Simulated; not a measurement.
# SnH5O (charge +1): single-point calculation

System: SnH5O, charge +1.
Method: RKS wB97M-V/def2-TZVPP.

The geometry comes from this level: PBE0-D4/def2-TZVP.

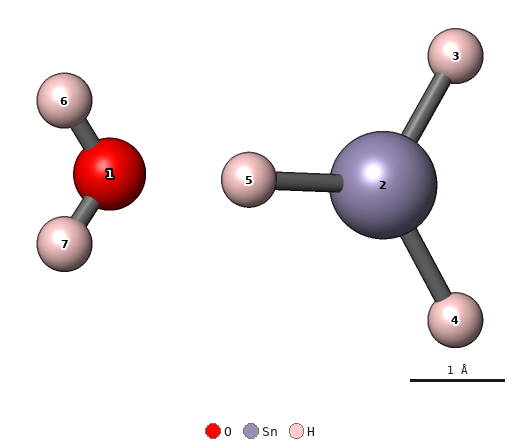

**Figure 1.** The structure (ball-and-stick view, seen at an oblique angle; atoms are numbered from 1 in the order of the input). Sticks mark near contacts. Bond lengths as drawn: H–O 0.96 Å and H–Sn 1.69 to 1.72 Å.

Input file
```yaml
crystal:
  periodic: [false, false, false]
  atoms:
    - {symbol: O, position_ang: [0.277612, 1.679107, -0.106959]}
    - {symbol: Sn, position_ang: [-0.294627, -1.773270, 0.158508]}
    - {symbol: H, position_ang: [-1.782389, -2.497116, -0.201763]}
    - {symbol: H, position_ang: [0.893060, -2.872412, 0.656948]}
    - {symbol: H, position_ang: [-0.014704, -0.080826, 0.030341]}
    - {symbol: H, position_ang: [-0.356087, 2.349771, -0.380403]}
    - {symbol: H, position_ang: [1.097897, 2.144849, 0.083794]}
basis:
  gaussian: {orbitals: def2-TZVPP}
total_charge: 1
hamiltonian: {xc: {name: wB97M-V}}
```

Command:
```bash
dft run in.yaml --threads 2 --pin off --events-out ev --progress --plain --max-ram 4352MiB
```

What the program printed
```
Functional definition: wB97M-V
  name "wB97M-V"
  cite "Mardirossian & Head-Gordon, J. Chem. Phys. 144, 214110 (2016) doi:10.1063/1.4952647"
  cite "Becke, J. Chem. Phys. 107, 8554 (1997) doi:10.1063/1.475007"
  cite "Vydrov & Van Voorhis, J. Chem. Phys. 133, 244103 (2010) doi:10.1063/1.3521275"
  # Of w^i u^j: cxij and so on, Table III.
  parameter omega = 0.3/bohr
  parameter cx = 0.15
  parameter cx01 = 1.007
  parameter cx10 = 0.259
  parameter css00 = 0.443
  parameter css04 = -1.437
  parameter css10 = -4.535
  parameter css20 = -3.390
  parameter css43 = 4.278
  parameter cos00 = 1.000
  parameter cos10 = 1.358
  parameter cos20 = 2.924
  parameter cos21 = -8.812
  parameter cos60 = -1.390
  parameter cos61 = 9.142
  parameter b = 6.0
  parameter c = 0.01
  gx(w, u) = 1 - cx + cx01*u + cx10*w
  gss(w, u) = css00 + css04*u^4 + css10*w + css20*w^2 + css43*w^4*u^3
  gos(w, u) = cos00 + cos10*w + (cos20 + cos21*u)*w^2 + (cos60 + cos61*u)*w^6
  exchange = spin_sum(e_x_unif_sr(omega)*gx(b97_w, b97_u_x)) + cx*exact_x_sr(omega) + exact_x_lr(omega)
  correlation = spin_sum(e_c_pw_mod_same_spin*gss(b97_w, b97_u_same))
      + integral(e_c_pw_mod_opposite_spin*gos(b97_w_opposite, b97_u_opposite)) + vv10(b, c)
878 factors; their error is unknown
219 factors; integrals over basis functions are off by at most 1.3e-5 eV
mean field evaluation 1: about -7939.4944 eV, gradient 8.0e1 eV
mean field evaluation 2: about -7883.3816 eV, gradient 1.4e2 eV
mean field evaluation 4: about -7949.6503 eV, gradient 8.0e0 eV
mean field evaluation 8: about -7949.8393 eV, gradient 3.8e-1 eV
mean field evaluation 16: about -7949.8395 eV, gradient 2.0e-5 eV
mean field -7949.83953785 eV, -292.1512144213 hartree, gradient 2.0e-5 eV, S^2 0.000000; 0 other end points of the search recorded, 0 dependent functions left out
reference -7949.83959208 eV, -292.1512164142 hartree; 17, 17 occupied and 134, 134 virtual orbitals, 878 factors
Total energy: -7949.83959208 eV, -292.1512164142 hartree
```

Results in brief

| quantity | value |
| --- | --- |
| outcome | converged |
| total energy | −7949.8396 eV |
| SCF solution under orbital rotations | stable |
| hardware | 2 threads of Intel Xeon, 31 GiB of memory available, shared host |
| wall time | 2.5 s (CPU time 4.8 s) |
| peak memory | 0.34 GiB |
